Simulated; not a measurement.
Run report: GaP, single-point calculation

GaP (F-43m, 2 atoms in the cell), computed with DFT, PBE, plane waves, PAW, no spin polarisation.

The structure derives from an entry of the Crystallography Open Database.

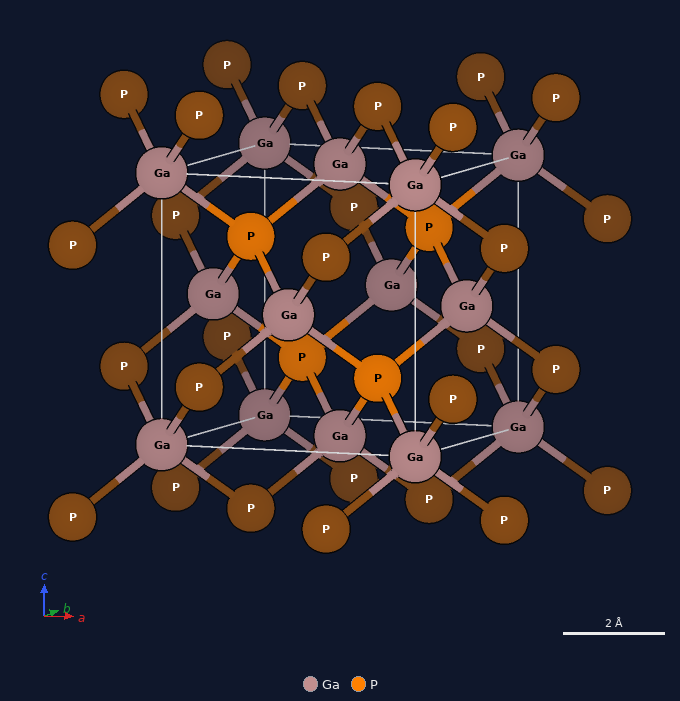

Fig. 1: The structure (ball-and-stick view of the cell 4 times as large as that of the calculation, set on its symmetry axes, seen slightly off an axis; neighbours outside the cell are drawn fainter). Near neighbours in the crystal (not all of them lie inside the picture): Ga has 4 P at 2.37 Å; P has 4 Ga at 2.37 Å.

## Input file
```yaml
crystal:
  lattice:
    - [0.0, 2.7321850365, 2.7321850365]
    - [2.7321850365, 0.0, 2.7321850365]
    - [2.7321850365, 2.7321850365, 0.0]
  atoms:
    - { symbol: Ga, position: [0.0, 0.0, 0.0] }
    - { symbol: P, position: [0.25, 0.25, 0.25] }
basis:
  ecutwfc: 240.0
kpoints:
  mp_grid: { grid: [8, 8, 8] }
hamiltonian:
  xc: pbe
scf:
  occupations: { method: fixed }
output:
  forces: true
  stress: true
  eigenvalues: true
  write_density: true
  write_potential: true
  elf: true
  volumetric_format: npy
```

Hardware: 1 thread of AMD EPYC (Zen 3), 24 GiB of memory available, shared host.

Command:
```bash
dft run input.yaml --threads 1 --pin off --max-ram 2560MiB --backend cpu --events-out ev --progress --plain --runs-dir out
```

## Output
```
Warning: basis.ecutwfc = 240 eV is below the records' recommended 420 eV, and the density's cutoff is lower with it unless basis.ecutrho_ratio is high enough to keep the records' density cutoff: compare with a run at a higher cutoff
Engine: dft, x86_64-unknown-linux-gnu
Pseudopotentials: kind: paw
Pseudopotential: Ga, paw, valence charge 13, recommended cutoff 420 eV (normal), Ga.paw
Pseudopotential: P, paw, valence charge 5, recommended cutoff 420 eV (normal), P.paw
Functional definition: PBE
  parameter kappa = 0.804
  parameter beta = 0.06672455060314922
  exchange = pbe_x(kappa = kappa, mu = beta*pi^2/3)
  correlation = pbe_c(beta = beta)
Crystal: 2 atoms, lattice volume = 40.791 Å³
Basis set: ecut = 240 eV, 331 PW (Γ), exchange–correlation on 40×40×40 points (8 copies of the dense FFT grid, shifted against one another)
Bands: 13, of which v1, the nominal top of the filled ones, is band 9 counted from 1 (8 counted from 0)
Symmetry: 24 space group operations
Space group: F-43m (ITA 216), of the structure as read, at distance tolerance 3.4e-5 Å
k-points: 29 of 512 (time reversal used)
Non-local potential: Ga, projectors of the file, l = 0: 2, l = 1: 2, l = 2: 3, l = 3: 1
Non-local potential: P, projectors of the file, l = 0: 2, l = 1: 2, l = 2: 2
PAW form: soft (Blöchl's): semilocal exchange-correlation on the pseudo side does not see the compensation charge
PAW one-centre angular grid: Ga, 590 points (default); XC on 64 Gauss nodes
PAW one-centre angular grid: P, 110 points (default); XC on 64 Gauss nodes
Initial density: superposition of atomic densities (neutral atoms: chi_scale 0, normalization atom), corrected by the library's trained network
Initial wavefunctions: pseudopotential atomic-orbital guess
Functional: x = pbe(κ = 0.804, μ = 0.2195149727645171), c = pbe(β = 0.06672455060314922)
SCF iter   1: F=—  HF=-4537.718632 eV  |F-HF|=—  |Δ(HF+E_count)|=         —  Δρ=1.23e-2  dr2=2.54e-2  ethr=1.77e-3  ⟨swp⟩=5.3  Hψ=1899  notcnv=0  defer=45
preconditioner: auto → none  [insulator: Δε(μ)=1.638 eV  Ē_g=15.450 eV  n_scr=14 (ndim 8)  ℏωp=24.7 eV  f_vac=0.030  ε∞_Penn≈3.5]
SCF iter   2: F=—  HF=-4537.431836 eV  |F-HF|=—  |Δ(HF+E_count)|=   2.87e-1  Δρ=1.49e-2  dr2=6.08e-2  ethr=1.41e-4  ⟨swp⟩=3.7  Hψ=1133  notcnv=0  defer=56
SCF iter   3: F=—  HF=-4537.418833 eV  |F-HF|=—  |Δ(HF+E_count)|=   1.30e-2  Δρ=5.17e-3  dr2=5.75e-3  ethr=1.41e-4  ⟨swp⟩=3.5  Hψ=710  notcnv=0  defer=55
SCF iter   4: F=—  HF=-4537.417634 eV  |F-HF|=—  |Δ(HF+E_count)|=   1.20e-3  Δρ=1.37e-3  dr2=1.28e-3  ethr=3.19e-5  ⟨swp⟩=2.3  Hψ=711  notcnv=0  defer=55
SCF iter   5: F=—  HF=-4537.417192 eV  |F-HF|=—  |Δ(HF+E_count)|=   4.42e-4  Δρ=1.82e-4  dr2=1.14e-5  ethr=7.12e-6  ⟨swp⟩=2.3  Hψ=558  notcnv=0  defer=56
SCF iter   6: F=—  HF=-4537.417236 eV  |F-HF|=—  |Δ(HF+E_count)|=   4.42e-5  Δρ=2.08e-5  dr2=1.06e-7  ethr=6.34e-8  ⟨swp⟩=2.6  Hψ=553  notcnv=0  defer=35
SCF iter   7: F=-4537.417236 eV  HF=-4537.417236 eV  |F-HF|=9.78e-10  |Δ(HF+E_count)|=   5.48e-8  Δρ=2.19e-6  dr2=2.35e-9  ethr=5.56e-10  ⟨swp⟩=11.1  Hψ=2799  notcnv=0
SCF 1 converged in 7 iterations: F = -4537.417236 eV  dr2 = 2.35e-9
  greatest PAW one-centre occupation: 0.993 electrons in one spin orbital (limit 2), on the Ga atom at site 0 (counted from 0), in its partial waves of l = 2
SCF converged after 7 iterations
Free energy (F): -4537.417236 eV
Harris-Foulkes:  -4537.417236 eV  (|F-HF|=9.78e-10)
Internal energy: -4537.417236 eV  (E = F + TS)
E sigma→0 (E₀):  -4537.417236 eV
Fermi energy:    6.961150 eV
--- Per-component energies (eV) ---
  E_band       = -73.909686
  E_kinetic    = 187.087775
  E_local      = -2213.859710  (includes V_loc(G=0)·N_el)
  E_nonlocal   = 480.374105
  E_hartree    = 1027.350954
  E_xc         = -130.328655
  E_vxc        = -118.417461  (∫ρ·V_xc dr)
  E_paw        = -2578.690645  (= ΣΔE_a)
  E_vpaw       = -463.759363  (= ΣTr[D̂ρ^β])
  E_aug_tail   = -0.037970  (compensation charges beyond the density's cutoff)
  E_ewald      = -1309.313090
  E_smearing   = -0.000000  (= −TS)
  E_closure    = -0.000000  (closes the sum)
  Σ components = -4537.417236   (vs F -4537.417236, Δ=0.00e0)
--- Forces (eV/Å), atoms counted from 1 ---
  atom   1  Ga     0.00000000     0.00000000     0.00000000
  atom   2  P     -0.00000000     0.00000000    -0.00000000
  max |Σ_I F_I| component: 1.11e-16 eV/Å
--- Stress (GPa, compression-positive) ---
        1.961411      -0.000000       0.000000
        0.000000       1.961411       0.000000
        0.000000       0.000000       1.961411
  P = ⅓ Tr σ = 1.9614 GPa (19.614 kbar)
--- Band table (eV; the first three rows and the last of 29) ---
  k-point 0: bands = ["-8.8946", "-8.8946", "-8.8946", "-8.8216", "-8.8216", "-5.4282", "6.9612", "6.9612", "6.9612", "8.7931", "10.8827", "10.8827", "10.8827"]
  k-point 1: bands = ["-8.9260", "-8.9127", "-8.9127", "-8.8172", "-8.8172", "-5.2353", "5.3461", "6.7321", "6.7321", "9.4072", "11.2252", "11.2252", "11.4419"]
  k-point 2: bands = ["-8.9463", "-8.9463", "-8.9164", "-8.8477", "-8.8477", "-4.6872", "3.1012", "6.2964", "6.2964", "9.1123", "11.7345", "11.7345", "13.3018"]
  k-point 28: bands = ["-9.0178", "-8.9714", "-8.9392", "-8.9260", "-8.8485", "-2.4689", "0.4222", "3.4124", "3.5773", "11.6954", "11.7612", "13.0834", "13.1440"]
```

## Summary

| quantity | value |
| --- | --- |
| outcome | converged |
| space group (tolerance 0.01 Å) | F-43m (216) |
| electrons treated | 18 |
| free energy | −4537.4172 eV |
| Fermi energy | 6.961 eV |
| gap on the k-point mesh | 1.66 eV |
| pressure | 1.96 GPa |
| largest force (length of the vector) | under 0.001 eV/Å |
| wall time | 1.1 s |
| peak memory | 0.33 GiB |

## Notes

Settings chosen away from the usual ones: volume x 0.97. These settings are looser than, or depart from, a standard set-up, so the numbers are not reference values for this system. The program warns: the cutoff is below the recommended one.
